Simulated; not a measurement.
# CH2Si (triplet): one geometry, many settings at distance Si1–H3 = 1.335 Å

Aim: run CH2Si (triplet) at one geometry under a spread of methods and options, and see what each costs and gives.

Program: an electronic-structure code, Gaussian basis. Level of theory: the settings change from run to run. These are calculated values, not measurements.

14 further runs of the same task are left out: 3 for a mislabelled method, 10 that didn't finish, 1 set aside as unsound or not needed.

## 1. The geometry

The geometry derives from a PBE0/def2-TZVP stationary point (not a proven minimum). One bond is set to the value named and the two fragments are kept rigid.

4 atoms, charge 0, spin multiplicity 3.

Atoms are counted from 1 here; the program's logs count them from 0.

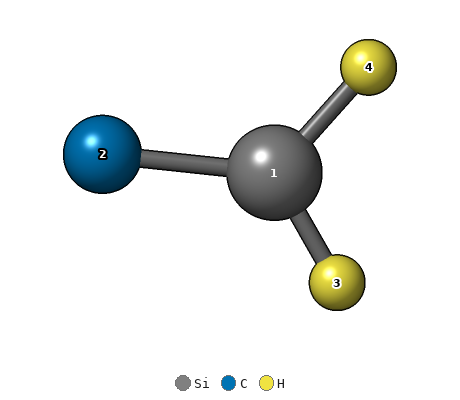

The structure; silicon grey, carbon blue, hydrogen yellow; atoms are numbered from 1 in the order of the file.

Geometry (Å):

```xyz
4
charge 0, multiplicity 3
Si    0.00000    0.00306    0.47970
C     0.00000    0.00306   -1.34055
H     0.00000    1.08773    1.25797
H     0.00000   -1.20943    1.34968
```

## 2. CISD/6-31G*

Input file in.yaml:

```yaml
crystal:
  periodic: [false, false, false]
  atoms:
    - {symbol: Si, position_ang: [0.000000, 0.003059, 0.479701]}
    - {symbol: C, position_ang: [0.000000, 0.003059, -1.340555]}
    - {symbol: H, position_ang: [0.000000, 1.087735, 1.257970]}
    - {symbol: H, position_ang: [0.000000, -1.209430, 1.349677]}
basis:
  gaussian: {orbitals: "6-31G*"}
magnetization: {spin_polarized: false, initial_magnetization: 2}
correlation: {active_space: {ras: {orbitals: [4, 2, 26], electrons: 10, max_holes: 2, max_particles: 2}, fixed_orbitals: true}}
accuracy: high
```

Command:

```bash
$ dft run in.yaml --threads 1 --pin off --events-out ev --progress --plain --max-ram 2393MiB
```

The log of the run:

```text
Functional definition: HF
  name "HF"
  cite "Fock, Z. Phys. 61, 126 (1930) doi:10.1007/BF01340294"
  parent pbe
  exchange = exact_x
  correlation = 0
746 factors; integrals over basis functions are off by at most 3.7e-9 eV
mean field evaluation 1: about -8917.0035 eV, gradient 1.2e1 eV
mean field evaluation 2: about -8917.0352 eV, gradient 1.2e1 eV
mean field evaluation 4: about -8917.8922 eV, gradient 2.4e0 eV
mean field evaluation 8: about -8917.9309 eV, gradient 4.1e-1 eV
mean field evaluation 16: about -8917.9370 eV, gradient 7.2e-7 eV
mean field evaluation 32: about -8907.3415 eV, gradient 2.3e1 eV
mean field evaluation 64: about -8917.8650 eV, gradient 2.8e0 eV
mean field -8917.93701357 eV, -327.7281404540 hartree, gradient 2.4e-8 eV, S^2 2.000000; 8 other end points of the search recorded, 0 dependent functions left out
reference -8917.93701357 eV, -327.7281404540 hartree; 12, 10 occupied and 26, 28 virtual orbitals, 746 factors
state -8922.78043081 eV, -327.9061327546 hartree
Total energy: -8922.78043081 eV, -327.9061327546 hartree
```

Wall time 3.3 s (1 thread of Arm Neoverse N1, shared host).

From the report: 50,544 determinants.

## 3. CASSCF(2,3)/cc-pVDZ

Input file in.yaml:

```yaml
crystal:
  periodic: [false, false, false]
  atoms:
    - {symbol: Si, position_ang: [0.000000, 0.003059, 0.479701]}
    - {symbol: C, position_ang: [0.000000, 0.003059, -1.340555]}
    - {symbol: H, position_ang: [0.000000, 1.087735, 1.257970]}
    - {symbol: H, position_ang: [0.000000, -1.209430, 1.349677]}
basis:
  gaussian: {orbitals: cc-pVDZ, point_charges: [{charge: 1.00, position_ang: [2.637, 0.277, 0.924]}]}
magnetization: {spin_polarized: false, initial_magnetization: 2}
hamiltonian: {pseudopotentials: {relativity: none}}
correlation: {active_space: {window: {electrons: 2, orbitals: 3}}}
output: {forces: true}
```

The command is unchanged.

The log of the run:

```text
Functional definition: HF
  name "HF"
  cite "Fock, Z. Phys. 61, 126 (1930) doi:10.1007/BF01340294"
  parent pbe
  exchange = exact_x
  correlation = 0
402 factors; integrals over basis functions are off by at most 1.3e-3 eV
mean field evaluation 1: about -8917.4347 eV, gradient 1.1e1 eV
mean field evaluation 2: about -8917.4373 eV, gradient 1.1e1 eV
mean field evaluation 4: about -8918.3859 eV, gradient 1.7e0 eV
mean field evaluation 8: about -8918.5053 eV, gradient 4.4e-1 eV
mean field evaluation 16: about -8918.5396 eV, gradient 1.5e-6 eV
mean field evaluation 32: about -8918.8541 eV, gradient 1.0e-6 eV
mean field evaluation 64: about -8918.7697 eV, gradient 3.1e0 eV
mean field -8918.85406950 eV, -327.7618416377 hartree, gradient 1.2e-6 eV, S^2 2.000000; 17 other end points of the search recorded, 0 dependent functions left out
reference -8918.85406950 eV, -327.7618416377 hartree; 12, 10 occupied and 30, 32 virtual orbitals, 402 factors
state -8918.85406950 eV, -327.7618416377 hartree
the calculation of the forces begins
Total energy: -8918.85406950 eV, -327.7618416377 hartree
Atom 0 at     0.000000     0.003059     0.479701 Å, force     1.126675    -3.314798    -3.240719 eV/Å
Atom 1 at     0.000000     0.003059    -1.340555 Å, force     0.273560     0.065498     2.931965 eV/Å
Atom 2 at     0.000000     1.087735     1.257970 Å, force    -0.311497     3.435217     1.549566 eV/Å
Atom 3 at     0.000000    -1.209430     1.349677 Å, force    -0.144008    -0.025862    -0.753362 eV/Å
Dipole moment:    -0.561047    -0.025780    -0.163122 e Å
```

Run time: 4.2 s. Hardware: 1 thread of Arm Neoverse N1, shared host.

From the report: 9 determinants; active occupations 1.00, 1.00, 0.00. With so small a space the active step adds no correlation: the energy is the mean field's.

## 4. NEVPT2(2,4)/STO-3G

Input file in.yaml:

```yaml
crystal:
  periodic: [false, false, false]
  atoms:
    - {symbol: Si, position_ang: [0.000000, 0.003059, 0.479701]}
    - {symbol: C, position_ang: [0.000000, 0.003059, -1.340555]}
    - {symbol: H, position_ang: [0.000000, 1.087735, 1.257970]}
    - {symbol: H, position_ang: [0.000000, -1.209430, 1.349677]}
basis:
  gaussian: {orbitals: STO-3G}
magnetization: {spin_polarized: false, initial_magnetization: 2}
hamiltonian: {pseudopotentials: {relativity: scalar}}
correlation: {method: sc_nevpt2, electrons: outside_noble_gas, active_space: {window: {electrons: 2, orbitals: 4}, states: [{multiplicity: 3, weights: [1, 1, 0.5, 1]}], root: 2}}
accuracy: high
scf: {lower_state_search: off}
```

Launched as before.

The log of the run:

```text
Functional definition: HF
  name "HF"
  cite "Fock, Z. Phys. 61, 126 (1930) doi:10.1007/BF01340294"
  parent pbe
  exchange = exact_x
  correlation = 0
these checks for a lower state are left out or cut short: stability, starts, cluster_reference, orbital_swaps, neighbouring_geometries, increment
267 factors; integrals over basis functions are off by at most 9.8e-9 eV
mean field evaluation 1: about -8825.7662 eV, gradient 1.3e1 eV
mean field evaluation 2: about -8825.7782 eV, gradient 1.3e1 eV
mean field evaluation 4: about -8826.8959 eV, gradient 1.2e0 eV
mean field evaluation 8: about -8826.9707 eV, gradient 5.0e-2 eV
mean field -8826.97076272 eV, -324.3851923944 hartree, gradient 9.1e-8 eV, S^2 2.000000; 0 other end points of the search recorded, 0 dependent functions left out
reference -8826.97076272 eV, -324.3851923944 hartree; 12, 10 occupied and 4, 6 virtual orbitals, 267 factors
state -8826.95817017 eV, -324.3847296267 hartree
state -8825.23642240 eV, -324.3214565631 hartree
state -8821.27707315 eV, -324.1759531620 hartree
state -8819.36835362 eV, -324.1058090130 hartree
state -8826.95817017 eV, -324.3847296267 hartree; corrected -8828.63194802 eV, -324.4462398280 hartree
state -8825.23642240 eV, -324.3214565631 hartree; corrected -8826.60663580 eV, -324.3718109766 hartree
state -8821.27707315 eV, -324.1759531620 hartree; corrected -8823.92817373 eV, -324.2733793113 hartree
state -8819.36835362 eV, -324.1058090130 hartree; corrected -8821.09312962 eV, -324.1691933618 hartree
Total energy: -8823.92817373 eV, -324.2733793113 hartree
Relativity: scalar
Checks for a lower state left out: stability, starts, cluster_reference, orbital_swaps, neighbouring_geometries, increment
```

Run time: 0.27 s. Hardware: 1 thread of Arm Neoverse N1, shared host.

From the report: 8 determinants; active occupations (of the averaged states) 0.83, 0.45, 0.43, 0.28.

## 5. MP2 on UHF/cc-pVDZ

Input file in.yaml:

```yaml
crystal:
  periodic: [false, false, false]
  atoms:
    - {symbol: Si, position_ang: [0.000000, 0.003059, 0.479701]}
    - {symbol: C, position_ang: [0.000000, 0.003059, -1.340555]}
    - {symbol: H, position_ang: [0.000000, 1.087735, 1.257970]}
    - {symbol: H, position_ang: [0.000000, -1.209430, 1.349677]}
basis:
  gaussian: {orbitals: cc-pVDZ}
magnetization: {spin_polarized: true, initial_magnetization: 2}
correlation: {method: mp2, electrons: outside_noble_gas}
```

Launched as before.

The log of the run:

```text
Functional definition: HF
  name "HF"
  cite "Fock, Z. Phys. 61, 126 (1930) doi:10.1007/BF01340294"
  parent pbe
  exchange = exact_x
  correlation = 0
402 factors; integrals over basis functions are off by at most 1.3e-3 eV
mean field evaluation 1: about -8917.5606 eV, gradient 1.1e1 eV
mean field evaluation 2: about -8917.5627 eV, gradient 1.1e1 eV
mean field evaluation 4: about -8918.6348 eV, gradient 1.7e0 eV
mean field evaluation 8: about -8918.6927 eV, gradient 2.4e-1 eV
mean field evaluation 16: about -8918.7009 eV, gradient 5.7e-1 eV
mean field evaluation 32: about -8918.6976 eV, gradient 3.2e-4 eV
mean field evaluation 64: about -8911.8286 eV, gradient 2.0e1 eV
mean field evaluation 96: about -8915.4288 eV, gradient 6.0e-1 eV
mean field -8919.23075693 eV, -327.7756846456 hartree, gradient 1.1e-6 eV, S^2 2.678818; 13 other end points of the search recorded, 0 dependent functions left out
6 core orbitals not correlated: weight in the atoms' cores, before any rotation towards them, 1.000 or more for the frozen orbitals, at most 0.000 for the correlated occupied ones
reference -8919.23075693 eV, -327.7756846456 hartree; 6, 4 occupied and 30, 32 virtual orbitals, 402 factors
second order -4.03630354 eV of doubles, -0.00000000 eV of singles
Total energy: -8923.26706047 eV, -327.9240160648 hartree
```

Run time: 2.5 s. Hardware: 1 thread of Arm Neoverse N1, shared host.

From the report: ⟨S²⟩ of the determinant 2.679 (pure triplet: 2.00). The determinant is far from a pure spin state, so its energy mixes those of several spin states (harmless only where they are near-degenerate, as at dissociation).

## 6. CCSDT(Q)/STO-3G

Edit in.yaml of step 5 so:

```diff
@@ -8,4 +8,5 @@
 basis:
-  gaussian: {orbitals: cc-pVDZ}
+  gaussian: {orbitals: STO-3G}
 magnetization: {spin_polarized: true, initial_magnetization: 2}
-correlation: {method: mp2, electrons: outside_noble_gas}
+hamiltonian: {xc: {name: B3LYP}}
+correlation: {method: ccsdt_q, electrons: all}
```

Same command.

The log of the run:

```text
Functional definition: B3LYP
  name "B3LYP"
  cite "Stephens, Devlin, Chabalowski & Frisch, J. Phys. Chem. 98, 11623 (1994) doi:10.1021/j100096a001"
  cite "Becke, Phys. Rev. A 38, 3098 (1988) doi:10.1103/PhysRevA.38.3098"
  cite "Lee, Yang & Parr, Phys. Rev. B 37, 785 (1988) doi:10.1103/PhysRevB.37.785"
  cite "Vosko, Wilk & Nusair, Can. J. Phys. 58, 1200 (1980) doi:10.1139/p80-159"
  parameter a0 = 0.2
  parameter ax = 0.72
  parameter ac = 0.81
  exchange = (1 - a0 - ax)*slater_x + ax*b88_x + a0*exact_x
  correlation = (1 - ac)*vwn_rpa_c + ac*lyp_c
266 factors; integrals over basis functions are off by at most 2.9e-8 eV
mean field evaluation 1: about -8831.9507 eV, gradient 1.8e1 eV
mean field evaluation 2: about -8831.9321 eV, gradient 1.8e1 eV
mean field evaluation 4: about -8834.8789 eV, gradient 4.0e0 eV
mean field evaluation 8: about -8835.1116 eV, gradient 1.2e-1 eV
mean field evaluation 16: about -8835.1118 eV, gradient 5.2e-6 eV
mean field evaluation 32: about -8832.9118 eV, gradient 1.4e-1 eV
mean field -8835.11181984 eV, -324.6843707252 hartree, gradient 5.2e-6 eV, S^2 2.001916; 3 other end points of the search recorded, 0 dependent functions left out
reference -8813.83012918 eV, -323.9022830188 hartree; 12, 10 occupied and 4, 6 virtual orbitals, 266 factors
second order -1.90390281 eV of doubles, -0.17365387 eV of singles
cycle   1  -2.47194921 eV  change   -4.0e-1 eV  update   6.6e-2
cycle   2  -2.76556116 eV  change   -2.9e-1 eV  update   3.2e-2
cycle   3  -2.82289156 eV  change   -5.7e-2 eV  update   1.4e-2
cycle   4  -2.83616402 eV  change   -1.3e-2 eV  update   6.4e-3
cycle   5  -2.83940841 eV  change   -3.2e-3 eV  update   2.8e-3
cycle   6  -2.83795116 eV  change    1.5e-3 eV  update   1.3e-3
cycle   7  -2.83759943 eV  change    3.5e-4 eV  update   5.6e-4
cycle   8  -2.83792077 eV  change   -3.2e-4 eV  update   2.3e-4
cycle   9  -2.83795991 eV  change   -3.9e-5 eV  update   9.8e-5
cycle  10  -2.83793145 eV  change    2.8e-5 eV  update   4.3e-5
cycle  11  -2.83792790 eV  change    3.6e-6 eV  update   1.9e-5
cycle  12  -2.83791991 eV  change    8.0e-6 eV  update   9.2e-6
cycle  13  -2.83792321 eV  change   -3.3e-6 eV  update   4.6e-6
cycle  14  -2.83792467 eV  change   -1.5e-6 eV  update   2.5e-6
perturbative correction -0.00344411 eV, -0.0001265686 hartree
WARN: these amplitudes may be one of several solutions (largest doubles amplitude 0.08, level shift 0.10 eV)
Total energy: -8816.67149795 eV, -324.0067013952 hartree
```

Wall time 14 s (1 thread of Arm Neoverse N1, shared host); peak memory 0.39 GiB.

From the report: ⟨S²⟩ of the determinant 2.002 (pure triplet: 2.00); correlation -2.8414 eV; T1 0.012; largest double amplitude 0.08. The orbitals are Kohn-Sham ones, so correlation energy and T1 don't compare with those on Hartree-Fock orbitals. The report flags that the cluster equations may have other roots.

## 7. CCSDT(Q)/B/STO-3G

Edit in.yaml of step 6 so:

```diff
@@ -10,3 +10,4 @@
 magnetization: {spin_polarized: true, initial_magnetization: 2}
-hamiltonian: {xc: {name: B3LYP}}
-correlation: {method: ccsdt_q, electrons: all}
+hamiltonian: {xc: {name: PBE}}
+correlation: {method: ccsdt_q_b, electrons: outside_noble_gas}
+output: {forces: true}
```

The command is unchanged.

The log of the run:

```text
Functional definition: PBE
  name "PBE"
  cite "Perdew, Burke & Ernzerhof, Phys. Rev. Lett. 77, 3865 (1996) doi:10.1103/PhysRevLett.77.3865"
  parent pbe
  parameter kappa = 0.804
  parameter beta = 0.06672455060314922
  exchange = pbe_x(kappa = kappa, mu = beta*pi^2/3)
  correlation = pbe_c(beta = beta)
266 factors; integrals over basis functions are off by at most 2.9e-8 eV
mean field evaluation 1: about -8825.1297 eV, gradient 2.0e1 eV
mean field evaluation 2: about -8825.1047 eV, gradient 2.0e1 eV
mean field evaluation 4: about -8827.0308 eV, gradient 1.5e1 eV
mean field evaluation 8: about -8828.9094 eV, gradient 6.8e-2 eV
mean field evaluation 16: about -8828.9068 eV, gradient 9.0e-5 eV
mean field evaluation 32: about -8829.0243 eV, gradient 1.9e-1 eV
mean field evaluation 64: about -8828.9108 eV, gradient 7.1e-2 eV
mean field evaluation 96: about -8829.0276 eV, gradient 6.2e-2 eV
mean field evaluation 128: about -8804.4207 eV, gradient 1.9e1 eV
mean field evaluation 160: about -8828.9068 eV, gradient 8.5e-7 eV
mean field -8829.02833091 eV, -324.4608066306 hartree, gradient 1.9e-6 eV, S^2 2.006609; 12 other end points of the search recorded, 0 dependent functions left out
6 core orbitals not correlated: weight in the atoms' cores, before any rotation towards them, 0.999 or more for the frozen orbitals, at most 0.000 for the correlated occupied ones
reference -8813.59629774 eV, -323.8936898717 hartree; 6, 4 occupied and 4, 6 virtual orbitals, 266 factors
second order -1.93952090 eV of doubles, -0.21266518 eV of singles
cycle   1  -2.51402348 eV  change   -3.7e-1 eV  update   7.5e-2
cycle   2  -2.76920341 eV  change   -2.6e-1 eV  update   3.7e-2
cycle   3  -2.89544961 eV  change   -1.3e-1 eV  update   2.3e-2
cycle   4  -2.91566916 eV  change   -2.0e-2 eV  update   1.5e-2
cycle   5  -2.91842202 eV  change   -2.8e-3 eV  update   1.4e-2
cycle   6  -2.91678909 eV  change    1.6e-3 eV  update   1.4e-2
cycle   7  -2.90816228 eV  change    8.6e-3 eV  update   1.3e-2
cycle   8  -2.89341511 eV  change    1.5e-2 eV  update   1.1e-2
cycle   9  -2.88688628 eV  change    6.5e-3 eV  update   8.7e-3
cycle  10  -2.88617689 eV  change    7.1e-4 eV  update   5.0e-3
cycle  11  -2.88606310 eV  change    1.1e-4 eV  update   3.0e-3
cycle  12  -2.88605831 eV  change    4.8e-6 eV  update   1.9e-3
cycle  13  -2.88659419 eV  change   -5.4e-4 eV  update   1.3e-3
cycle  14  -2.88719409 eV  change   -6.0e-4 eV  update   1.1e-3
cycle  15  -2.88725157 eV  change   -5.7e-5 eV  update   8.4e-4
cycle  16  -2.88770475 eV  change   -4.5e-4 eV  update   7.0e-4
cycle  17  -2.88755404 eV  change    1.5e-4 eV  update   4.7e-4
cycle  18  -2.88751209 eV  change    4.2e-5 eV  update   2.6e-4
cycle  19  -2.88743152 eV  change    8.1e-5 eV  update   1.3e-4
cycle  20  -2.88747886 eV  change   -4.7e-5 eV  update   9.7e-5
cycle  21  -2.88753746 eV  change   -5.9e-5 eV  update   6.2e-5
cycle  22  -2.88762989 eV  change   -9.2e-5 eV  update   3.1e-5
cycle  23  -2.88769498 eV  change   -6.5e-5 eV  update   1.8e-5
cycle  24  -2.88770361 eV  change   -8.6e-6 eV  update   1.0e-5
cycle  25  -2.88770575 eV  change   -2.1e-6 eV  update   6.3e-6
cycle  26  -2.88770046 eV  change    5.3e-6 eV  update   3.8e-6
cycle  27  -2.88769968 eV  change    7.8e-7 eV  update   2.5e-6
cycle  28  -2.88770027 eV  change   -5.9e-7 eV  update   1.6e-6
cycle  29  -2.88770068 eV  change   -4.1e-7 eV  update   1.1e-6
cycle  30  -2.88770042 eV  change    2.5e-7 eV  update   8.0e-7
cycle  31  -2.88770007 eV  change    3.5e-7 eV  update   6.2e-7
cycle  32  -2.88769996 eV  change    1.1e-7 eV  update   4.6e-7
cycle  33  -2.88770012 eV  change   -1.6e-7 eV  update   3.3e-7
cycle  34  -2.88770015 eV  change   -2.4e-8 eV  update   1.9e-7
cycle  35  -2.88770007 eV  change    7.7e-8 eV  update   1.1e-7
cycle  36  -2.88770007 eV  change   5.9e-10 eV  update   6.5e-8
cycle  37  -2.88770009 eV  change   -1.9e-8 eV  update   4.0e-8
perturbative correction -0.00365904 eV, -0.0001344673 hartree
WARN: these amplitudes may be one of several solutions (largest doubles amplitude 0.08, level shift 0.12 eV)
the calculation of the forces begins
WARN: the results are in doubt because the forces break the atoms' symmetry
Total energy: -8816.48765687 eV, -323.9999453598 hartree
Atom 0 at     0.000000     0.003059     0.479701 Å, force     0.015709    -3.775298    -0.217122 eV/Å
Atom 1 at     0.000000     0.003059    -1.340555 Å, force    -0.004886     0.011846    -1.612178 eV/Å
Atom 2 at     0.000000     1.087735     1.257970 Å, force    -0.005713     3.150505     2.255664 eV/Å
Atom 3 at     0.000000    -1.209430     1.349677 Å, force    -0.005111     0.612947    -0.426363 eV/Å
Dipole moment:    -0.000258     0.015195     0.398729 e Å
In doubt: the forces break the atoms' symmetry
```

Run time: 20 s. Hardware: 1 thread of Arm Neoverse N1, shared host.

From the report: ⟨S²⟩ of the determinant 2.007 (pure triplet: 2.00); correlation -2.8914 eV; T1 0.063; largest double amplitude 0.08. The orbitals are Kohn-Sham ones, so correlation energy and T1 don't compare with those on Hartree-Fock orbitals. Mind the lines of doubt at the end of the log.

## 8. All runs side by side

Where basis and cores are those of an earlier RCCSDT(Q)/cc-pVDZ run (-8924.7821 eV), and the state is the same kind, the miss against it is given. † marks a result that the program doubts.

```
                                                            level         correlated  functions  energy (eV)  from RCCSDT(Q) (meV)    time
                                                      CISD/6-31G*  outside noble gas         38   -8922.7804                         3.3 s
                      CASSCF(2,3)/cc-pVDZ (beside a point charge)                            42   -8918.8541                         4.2 s
NEVPT2(2,4)/STO-3G (excited root 2 of an average, relativity set)  outside noble gas         16   -8823.9282                        0.27 s
                                               MP2 on UHF/cc-pVDZ  outside noble gas         42   -8923.2671                1515.0   2.5 s
                            CCSDT(Q)/STO-3G (on B3LYP orbitals) †                all         16   -8816.6715                          14 s
                            CCSDT(Q)/B/STO-3G (on PBE orbitals) †  outside noble gas         16   -8816.4877                          20 s
```

## 9. Results

| quantity | value |
| --- | --- |
| runs | 6 |
| quickest | NEVPT2(2,4)/STO-3G (excited root 2 of an average, relativity set), 0.27 s |
| slowest | CCSDT(Q)/B/STO-3G (on PBE orbitals) †, 20 s |

**Reading.** Total energies in different bases, with other cores or another treatment of relativity can't be set against each other. CCSDT(Q)/B/STO-3G (on PBE orbitals) † took 74 times as long as NEVPT2(2,4)/STO-3G (excited root 2 of an average, relativity set); the jobs differ in more than the method.
